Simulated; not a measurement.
**Formation energy and levels of the vacancy V_Al in Al2O3 (R-3c)**

Wanted: the transition levels of a vacancy in Al2O3 (R-3c), from a cell of 80 host atoms with 1 Al taken out.

Program: an electronic-structure code. Level of theory: place-levels on PBEsol runs: charge-transition levels and formation energies with image-charge correction and potential alignment at the atomic sites. Results are calculated unless marked as measured.

**What experiment says.**

For Al2O3, alpha (corundum) (high-purity reference sample), “Multi-petahertz electron interference in Cr:Al2O3 solid-state material” (2018, pmc:5906618) quotes earlier work: band gap (optical band gap of host from absorption) 8.7 eV [literature value quoted for a high-purity sample; optical absorption edge, temperature …].

This is a report of a sequence of runs, with most program output left out.

## 1. Starting point

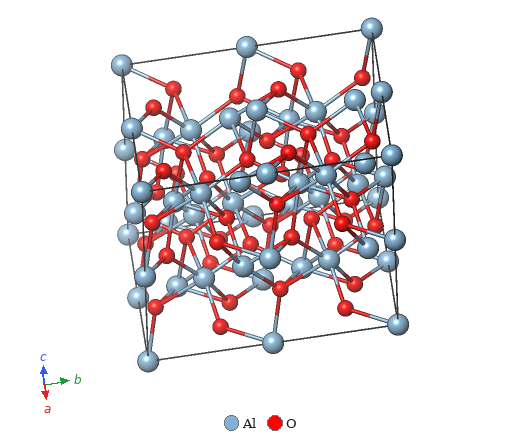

Start, viewed slightly off an axis; aluminium light blue, oxygen red. Bonds to atoms that aren't drawn are left out. Some periodic images of atoms are drawn too.

The cell holds 79 atoms: 31 Al and 48 O. Cell: a = 10.280 Å, b = 10.280 Å, c = 10.280 Å, α = 55.3°, β = 55.3°, γ = 55.3°. It derives from Al2O3 (space group R-3c). Nearest the centre at fractional (0.426, 0.426, 0.426): O25 at 1.86 Å, O19 at 1.86 Å, O48 at 1.86 Å, O17 at 1.97 Å, O24 at 1.97 Å, O46 at 1.97 Å, Al1 at 2.66 Å, Al32 at 2.80 Å.

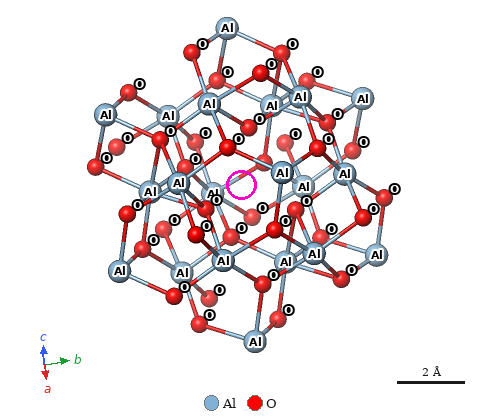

The atoms within 5 Å of the centre. A ring marks the centre wherever it is empty.

Screening for the image-charge correction: ε∞ = (3.30, 3.30, 3.26), ε0 = (9.72, 9.72, 11.81), from a response run on this crystal (DFPT, PBEsol) at that run's own cell.

The cell's shortest repeat is 9.5 Å.

## 2. Charge states

A transition level is the Fermi level at which two charge states cost the same, so each charge needs its own total energy, at its own relaxed structure.

Each atom starts 0.05 Å or so off its site in a random direction: a symmetric start keeps its symmetry, and would miss off-centre moves and Jahn–Teller distortions. Forces are taken at one point at (¼, ¼, ¼). The cell holds 3 electrons more than the neutral one, with a uniform background that keeps it neutral on the whole.

The sampling was tested on the host first: at the k-points planned (1x1x1 shifted 0.25 0.25 0.25) its energy lies 0.004 eV an atom from the dense-mesh value, under the bound of 0.02 eV set for this test; that bounds the host's error, not the defect's.

One state's input; the others differ in charge, spin, start and seed, and in occupations where the table says so.

qm3.relax/input.yaml

```yaml
crystal:
  lattice:
    - [2.38693371, 1.37809682, 4.33826903]
    - [-2.38693371, 1.37809682, 4.33826903]
    - [0.0, -2.75619364, 4.33826903]
  atoms:
    - { symbol: Al, position: [0.64792089, 0.64792089, 0.64792089] }
    - { symbol: Al, position: [0.85207911, 0.85207911, 0.85207911] }
    - { symbol: Al, position: [0.14792089, 0.14792089, 0.14792089] }
    - { symbol: Al, position: [0.35207911, 0.35207911, 0.35207911] }
    - { symbol: O, position: [0.44414023, 0.05585977, 0.75] }
    - { symbol: O, position: [0.94414023, 0.25, 0.55585977] }
    - { symbol: O, position: [0.05585977, 0.75, 0.44414023] }
    - { symbol: O, position: [0.75, 0.44414023, 0.05585977] }
    - { symbol: O, position: [0.25, 0.55585977, 0.94414023] }
    - { symbol: O, position: [0.55585977, 0.94414023, 0.25] }
  supercell: [2, 2, 2]
  defects: [{ vacancy: 1 }]
total_charge: -3
basis:
  ecutwfc: 420
  xc_grid: 2
hamiltonian:
  xc: pbesol
kpoints:
  mp_grid: { grid: [1, 1, 1], shift: [0.25, 0.25, 0.25] }
scf:
  occupations: { method: fixed }
  max_iter: 60
output:
  forces: true
  charged_corrections: { epsilon: [3.3, 3.3, 3.26], static_epsilon: [9.72, 9.72, 11.81] }
relax:
  f_tol: 0.02
  max_steps: 80
  random_displacement: { amplitude: 0.05, seed: 9086 }
checkpoint:
  write: "../qm3.relax.run"
  compress: false
  write_wavefunctions: true
  write_every: 100000
```

Run with:

```bash
dft run input.yaml --threads 8 --pin off --max-ram 22609MiB --backend cpu --events-out ev --progress --plain --runs-dir out
```

Defect states can disperse in a cell of this size, so the energy is taken again at a 2×2×2 shifted mesh, on the relaxed structure.

The run of this state that the levels use, under PBEsol:

qm3.point/input.yaml

```yaml
crystal:
  checkpoint: "../qm3.relax.run"
  host: checkpoint
total_charge: -3
basis:
  ecutwfc: 420
  xc_grid: 2
hamiltonian:
  xc: pbesol
kpoints:
  mp_grid: { grid: [2, 2, 2], shift: [0.5, 0.5, 0.5] }
scf:
  occupations: { method: fermi_dirac, width: 0.01 }
  max_iter: 60
output:
  forces: true
  eigenvalues: true
  charged_corrections:
    epsilon: [3.3, 3.3, 3.26]
    static_epsilon: [9.72, 9.72, 11.81]
    defect_position: [0.426048, 0.426048, 0.426048]
  eigenstates: { localisation: true }
  populations: true
  band_densities: [{ bands: [v1, v1] }, { bands: [c1, c1] }]
  write_density: true
  write_potential: true
  volumetric_format: npy
checkpoint:
  read: "../qm3.relax.run"
  write: "../qm3.point.run"
  compress: false
  write_wavefunctions: false
  write_every: 100000
```

Relaxations under PBEsol at one point at (¼, ¼, ¼); times on 8 threads of Arm Neoverse V2, shared host:

| charge | moment (μB) | occupations | outcome | steps | largest displacement against the far atoms (Å) | time |
| --- | --- | --- | --- | --- | --- | --- |
| −3 | 0 | fixed | converged | 5 | 0.22 | 25 s |
| −2 | 1 | fixed | converged | 6 | 0.20 | 99 s |
| −1 | 0 | fixed | converged | 7 | 0.16 | 47 s |
| −1 | 2 | fixed | converged | 8 | 0.18 | 1.8 min |
| 0 | 1 | fixed | converged | 9 | 0.20 | 2.4 min |
| 0 | 3 | fixed | converged | 7 | 0.17 | 95 s |
| +1 | 0 | fixed | not converged | - | - | 15 s |
| +1 | 0 | fermi-dirac | converged | 6 | 0.18 | 39 s |
| +1 | 2 | fixed | converged | 10 | 0.21 | 2.2 min |

Single points under PBEsol at a 2×2×2 shifted mesh; times on 8 threads of Arm Neoverse V2, shared host:

| charge | moment (μB) | occupations | outcome | time |
| --- | --- | --- | --- | --- |
| −3 | 0 | fermi-dirac | converged | 39 s |
| −2 | 1 | fermi-dirac | converged | 2.7 min |
| −1 | 0 | fermi-dirac | converged | 41 s |
| −1 | 2 | fermi-dirac | converged | 2.5 min |
| 0 | 1 | fermi-dirac | converged | 2.3 min |
| 0 | 3 | fermi-dirac | converged | 2.4 min |
| +1 | 0 | fermi-dirac | converged | 49 s |
| +1 | 2 | fermi-dirac | converged | 2 min |

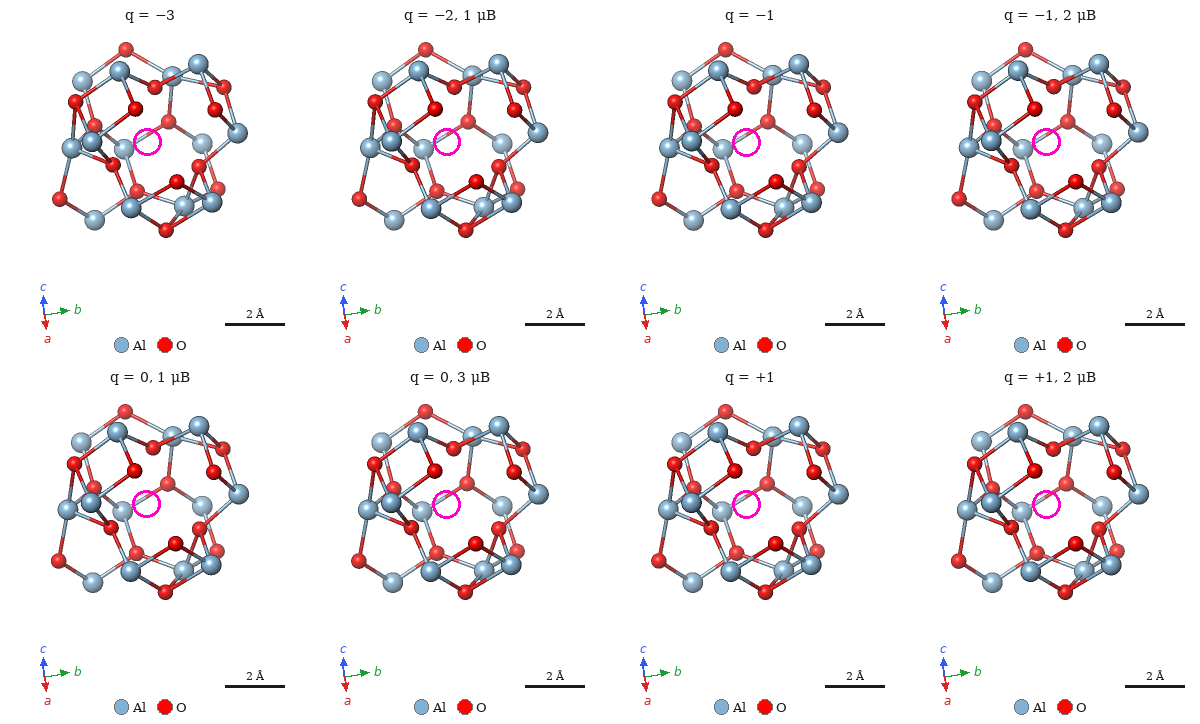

The structures near the centre after relaxation with PBEsol, by charge. A ring marks the centre wherever it is empty.

Distances (Å) from the ideal centre to the nearest atoms after relaxation with PBEsol:

| charge | moment (μB) | 1. | 2. | 3. | 4. | 5. | 6. |
| --- | --- | --- | --- | --- | --- | --- | --- |
| −3 | 0 | O 2.00 | O 2.01 | O 2.01 | O 2.12 | O 2.12 | O 2.12 |
| −2 | 1 | O 2.01 | O 2.01 | O 2.02 | O 2.11 | O 2.12 | O 2.12 |
| −1 | 0 | O 2.02 | O 2.02 | O 2.02 | O 2.12 | O 2.12 | O 2.12 |
| −1 | 2 | O 2.02 | O 2.02 | O 2.03 | O 2.11 | O 2.11 | O 2.12 |
| 0 | 1 | O 2.03 | O 2.03 | O 2.05 | O 2.09 | O 2.10 | O 2.13 |
| 0 | 3 | O 2.02 | O 2.02 | O 2.03 | O 2.12 | O 2.12 | O 2.13 |
| +1 | 0 | O 2.03 | O 2.03 | O 2.04 | O 2.12 | O 2.12 | O 2.12 |
| +1 | 2 | O 2.01 | O 2.01 | O 2.03 | O 2.10 | O 2.14 | O 2.17 |

## 3. Levels against the band edges, PBEsol

A charged cell interacts with its images and the background, and its potential has another zero than the host's. place-levels removes the first by a point-charge model, screened by the static dielectric constant since the ions have relaxed around the charge, and the second by comparing potentials at atoms far from the defect.

The host is a run of the defect-free crystal in the same cutoffs, grids and k-points, so that basis and sampling errors cancel in part in the differences. The host is run in a cell of 10 atoms on a matching mesh. Its band edges are searched through the zone by a band path, so the gap is smaller than, or equal to, that on the mesh. Chemical potentials are energies per atom of Al (fcc), run with the same functional and cutoff.

levels.point.yaml

```yaml
host:
  run: host.point.run
states: [qm3.point.run, qm2_M1.point.run, qm1.point.run, qm1_M2.point.run, q0_M1.point.run, q0_M3.point.run, qp1.point.run, qp1_M2.point.run]
geometry_from:
  qm3.point.run: qm3.relax.run
  qm2_M1.point.run: qm2_M1.relax.run
  qm1.point.run: qm1.relax.run
  qm1_M2.point.run: qm1_M2.relax.run
  q0_M1.point.run: q0_M1.relax.run
  q0_M3.point.run: q0_M3.relax.run
  qp1.point.run: qp1.relax_smeared.run
  qp1_M2.point.run: qp1_M2.relax.run
  host.point.run: host.relax.run
chemical_potentials:
  Al:
    energy: -524.553864
    dataset: <sha256 of the dataset>
epsilon: [3.3, 3.3, 3.26]
static_epsilon: [9.72, 9.72, 11.81]
vertical:
  - { from: qm3.point.run, to: qm3.point_neutral.run }
  - { from: qm1.point.run, to: qm1.point_neutral.run }
  - { from: qm1_M2.point.run, to: qm1_M2.point_neutral.run }
  - { from: qp1.point.run, to: qp1.point_neutral.run }
  - { from: qp1_M2.point.run, to: qp1_M2.point_neutral.run }
```

Run with:

```bash
dft place-levels levels.point.yaml -- --threads 8 --pin off --max-ram 22609MiB
```

Run time: 1.5 s. Hardware: 8 threads of Arm Neoverse V2, shared host.

Under PBEsol the gap is 6.03 eV, (+1/0) 0.00 (with band filling), (0/−1) 0.57, (−1/−2) 1.16, (−2/−3) 1.79 eV.

Levels between the charges placed, in eV above the valence top:

|  | gap (eV) | (+1/0) | (0/−1) | (−1/−2) | (−2/−3) |
| --- | --- | --- | --- | --- | --- |
| PBEsol | 6.03 | 0.00 | 0.57 | 1.16 | 1.79 |

Corrections by state:

| charge | moment (μB) | image terms and alignment (eV) | band filling (eV) | ε used | over the lowest of its charge, as the program ranks them, band filling apart (eV) |
| --- | --- | --- | --- | --- | --- |
| +1 | 2.0 | -0.173 | -0.034 | principal values (9.72, 9.72, 11.81) | 0.000 |
| 0 | 3.0 | 0.000 | - | - | 0.000 |
| −1 | 2.0 | 0.554 | - | principal values (9.72, 9.72, 11.81) | 0.000 |
| −2 | 1.0 | 1.502 | - | principal values (9.72, 9.72, 11.81) | 0.000 |
| −3 | 0.0 | 2.856 | - | principal values (9.72, 9.72, 11.81) | 0.000 |
| +1 | 0.0 | -0.207 | - | principal values (9.72, 9.72, 11.81) | 0.332 |
| 0 | 1.0 | 0.000 | - | - | 0.059 |
| −1 | 0.0 | 0.560 | - | principal values (9.72, 9.72, 11.81) | 0.196 |

The charged structures listed were also run neutral, and place-levels reads from each pair, by the potential or the spins, how wide the charge is by which they differ; that can be the carrier of either run.

| charge | rms radius (Å) | spread where it is widest against the cell (Å) | wide from (Å) | reading |
| --- | --- | --- | --- | --- |
| +1 | 3.8 | 2.37 | 1.36 | wide |
| −1 | 2.8 | 1.63 | 1.36 | wide |
| −3 | 3.9 | 2.32 | 1.36 | wide |

The neutral runs of these pairs need not share the spin of the lowest neutral state, and very wide values only mean spread over the cell.

From the program's caveats on the states, each cut to its opening words:

- charge +1 (2 μB): it parts from the run at its places by a charge that spreads by about 2.4 Å along one vector (1.4 Å or more is wide), by its potential at epsilon [3.3, 3.3, [...]
- charge +1 (2 μB): a band-filling correction moves a carrier to the host's band edge, which changes its energy by -0.034 eV
- charge +1 (2 μB): its displacements don't fall off away from the defect: farther atoms stand 0.016 Å off the host's places
- charge +1 (2 μB): its moments are held at its close (magnetization.spin_locking), by a field of 0.050 eV a Bohr magneton, and its energy and levels are of the state that this [...]
- charge 0 (3 μB): its displacements don't fall off away from the defect: farther atoms stand 0.014 Å off the host's places
- charge −1 (2 μB): it parts from the run at its places by a charge that spreads by about 1.6 Å along one vector (1.4 Å or more is wide), by the spins about the atoms, where the [...]
- charge −2 (1 μB): how wide its charge is, is not read beside other atoms or cores, and a band state would take no correction
- charge −3: it parts from the run at its places by a charge that spreads by about 2.3 Å along one vector (1.4 Å or more is wide), by its potential at epsilon [3.3, 3.3, [...]
- charge +1: it parts from the run at its places by a charge that spreads by about 3.6 Å along one vector (1.4 Å or more is wide), by its potential at epsilon [3.3, 3.3, [...]
- charge +1: its displacements don't fall off away from the defect: farther atoms stand 0.017 Å off the host's places
- charge −1: it parts from the run at its places by a charge that spreads by about 2.2 Å along one vector (1.4 Å or more is wide), by its potential at epsilon [3.3, 3.3, [...]

The host's formation energy from the elements is -3.094 eV per atom; it sets how far the chemical potentials can move.

Limit set by the element alone; other compounds of these elements are not counted. Chemical potentials from the elements' reference states: Al 0.00 eV, O -5.16 eV. Formation energy by charge state (Al-rich; gap 6.03 eV):

| charge | at valence top (eV) | at conduction bottom (eV) | correction included (eV) |
| --- | --- | --- | --- |
| +1 | 12.38 | 18.41 | -0.21 |
| 0 | 12.38 | 12.38 | 0.00 |
| −1 | 12.94 | 6.91 | 0.55 |
| −2 | 14.10 | 2.04 | 1.50 |
| −3 | 15.89 | -2.20 | 2.86 |

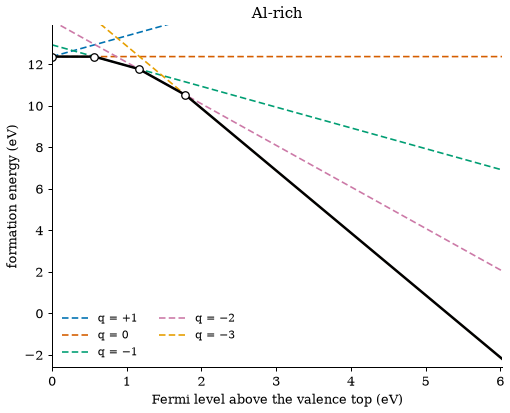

Formation energy against Fermi level; the thick line follows the lowest charge state and circles mark the transition levels.

Limit set by the element alone; other compounds of these elements are not counted. Chemical potentials from the elements' reference states: O 0.00 eV, Al -7.73 eV. Formation energy by charge state (O-rich; gap 6.03 eV):

| charge | at valence top (eV) | at conduction bottom (eV) | correction included (eV) |
| --- | --- | --- | --- |
| +1 | 4.64 | 10.67 | -0.21 |
| 0 | 4.64 | 4.64 | 0.00 |
| −1 | 5.21 | -0.82 | 0.55 |
| −2 | 6.37 | -5.69 | 1.50 |
| −3 | 8.15 | -9.94 | 2.86 |

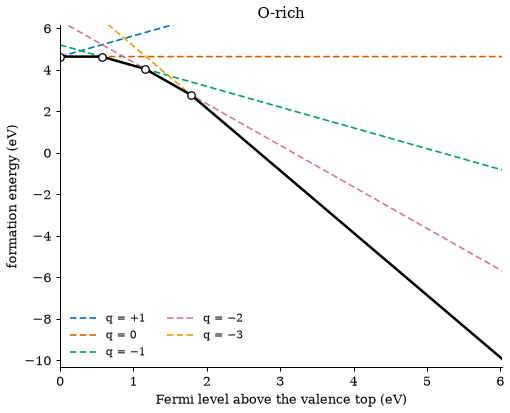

Formation energy against Fermi level; the thick line follows the lowest charge state and circles mark the transition levels.

The charge transition levels (eV, zero at the valence-band top of the host):

|  | conduction bottom | valence top |
| --- | --- | --- |
| V_Al | 6.03 | 0.00 |

|  | level | energy (eV) |
| --- | --- | --- |
| V_Al | (+1/0) | 0.00 |
| V_Al | (0/−1) | 0.57 |
| V_Al | (−1/−2) | 1.16 |
| V_Al | (−2/−3) | 1.79 |

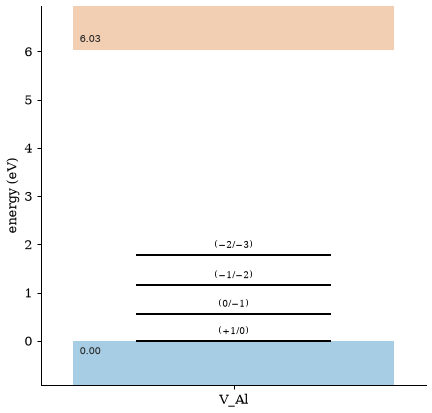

Charge transition levels. Shaded: valence and conduction bands.

## 4. Placing the levels, r2SCAN

r2SCAN on the same structure is run to see how far the result rests on the functional, though not on the errors that semilocal functionals share; the sampling changes too, to one point at (¼, ¼, ¼), so differences hold both changes.

qm3.r2scan/input.yaml

```yaml
crystal:
  checkpoint: "../qm3.relax.run"
  host: checkpoint
total_charge: -3
basis:
  ecutwfc: 500
  xc_grid: 2
hamiltonian:
  xc: r2scan
kpoints:
  mp_grid: { grid: [1, 1, 1], shift: [0.25, 0.25, 0.25] }
scf:
  occupations: { method: fermi_dirac, width: 0.01 }
  max_iter: 60
output:
  forces: true
  eigenvalues: true
  charged_corrections:
    epsilon: [3.3, 3.3, 3.26]
    static_epsilon: [9.72, 9.72, 11.81]
    defect_position: [0.426048, 0.426048, 0.426048]
  eigenstates: { localisation: true }
  populations: true
checkpoint:
  write: "../qm3.r2scan.run"
  compress: false
  write_wavefunctions: false
  write_every: 100000
```

The job ended after 23 s (8 threads; peak memory 1.8 GiB).

levels.r2scan.yaml

```yaml
host:
  run: host.r2scan.run
  levels_from: { run: edges.r2scan.run }
states: [qm3.r2scan.run, qm2_M1.r2scan.run, qm1.r2scan.run, qm1_M2.r2scan.run, q0_M1.r2scan.run, q0_M3.r2scan.run, qp1.r2scan.run, qp1_M2.r2scan.run]
geometry_from:
  qm3.r2scan.run: qm3.relax.run
  qm2_M1.r2scan.run: qm2_M1.relax.run
  qm1.r2scan.run: qm1.relax.run
  qm1_M2.r2scan.run: qm1_M2.relax.run
  q0_M1.r2scan.run: q0_M1.relax.run
  q0_M3.r2scan.run: q0_M3.relax.run
  qp1.r2scan.run: qp1.relax_smeared.run
  qp1_M2.r2scan.run: qp1_M2.relax.run
  host.r2scan.run: host.relax.run
chemical_potentials:
  Al:
    energy: -540.416008
    dataset: <sha256 of the dataset>
```

Run with:

```bash
dft place-levels levels.r2scan.yaml -- --threads 8 --pin off --max-ram 22609MiB
```

Wall time 0.51 s (8 threads).

Under r2SCAN the gap is 7.03 eV, (+1/0) 0.19, (0/−1) 0.72, (−1/−2) 1.42, (−2/−3) 1.90 eV; the stage before (PBEsol, at other k-points) gave a gap of 6.03 eV and levels within 0.26 eV of these.

## 5. Side by side

Levels between neighbouring charges, in eV above each run's own valence top:

|  | gap (eV) | (+1/0) | (0/−1) | (−1/−2) | (−2/−3) | CPU time a state at this stage (restarts are quicker than cold starts) |
| --- | --- | --- | --- | --- | --- | --- |
| PBEsol, 2×2×2 shifted mesh | 6.03 | 0.00 | 0.57 | 1.16 | 1.79 | 11 min |
| r2SCAN on PBEsol structures, (¼, ¼, ¼) | 7.03 | 0.19 | 0.72 | 1.42 | 1.90 | 6 min |

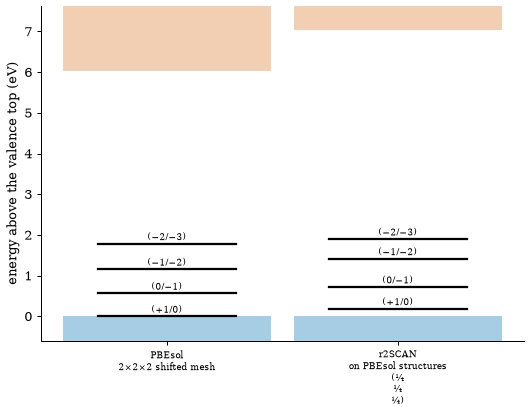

Levels between stable charges at each rung, each against its own band edges (shaded).

## 6. Results

```yaml
gap_of_the_host: 6.03 eV (PBEsol)
level_plus_1_over_0: 0.00 eV above the valence top (-0.03 eV above the valence top without the band-filling term)
level_0_minus_1: 0.57 eV above the valence top
level_minus_1_minus_2: 1.16 eV above the valence top
level_minus_2_minus_3: 1.79 eV above the valence top
lowest_of_the_charges_placed_just_above_the_valence_top_0p02_ev: 0
lowest_of_the_charges_placed_just_below_the_conduction_bottom_0p02_ev: −3
lowest_formation_energy_at_mid_gap_of_the_charges_run_al_rich: 6.84 eV
lowest_formation_energy_at_mid_gap_of_the_charges_run_o_rich: -0.89 eV
```

Of the charges placed (−3, −2, −1, 0 and +1), the lowest changes at 0.57 eV (0/−1), 1.16 eV (−1/−2) and 1.79 eV (−2/−3) above the valence top, in a gap of 6.03 eV. Charges below −3 were not placed, so these runs say nothing of levels that involve them. States placed: +1 at 2 μB and 0 μB; 0 at 3 μB and 1 μB; −1 at 2 μB and 0 μB; −2 at 1 μB; −3 at 0 μB. Other spin states or structures, where not listed, weren't placed. The program finds carriers beyond a band edge of the host and adds a band-filling term at charge +1 (-0.03 eV); steps to such a charge show no bound level, and a defect level inside a band would be read the same way. Corrections reach 2.9 eV, so the cell is small for these charges and their levels are rough. Keep in mind: PBEsol makes the gap too small and tends to spread out bound carriers; where a gas molecule sets a chemical potential or the host's formation energy, its binding is uncorrected; force components of up to 0.21 eV/Å remain in a run at the final settings.

Computed beside measured:

```
                                                                                                 quantity  measured           PBEsol           r2SCAN
band gap (least gap of the host; the measured gap is an optical one, which needn't be the least gap) (eV)       8.7  6.03 (-2.67 eV)  7.03 (-1.67 eV)
```

Measured values from pmc:5906618 (2018).

**Verdict.** For the band gap, of the levels listed nearest comes r2SCAN (-1.67 eV, a clear miss) and farthest PBEsol (-2.67 eV, a clear miss). Local and semilocal functionals usually give gaps below the measured ones. An optical gap can lie under the band gap by the exciton's binding. Zero-point and thermal motion shift the measured gap.

[Logs are printed without paths, hosts, clocks, repeated set-up lines and the standing remarks that a program may print on its own settings, such as how far it seeks lower states.]

[Hosts, paths, dates, database ids (printed as entryN), source tags and the programs' standing remarks are cut or masked in the printed files.]

[Where a table of states has a column of steps, it counts the stored structures, which are thinned; the runs took as many ionic steps or more.]

[A defect's name tells the site on which it was built; relaxed atoms can leave that site.]

[For some hosts the program warned that the k-mesh of the response run may be too coarse for force constants and the static dielectric constant; such warnings are not shown here.]
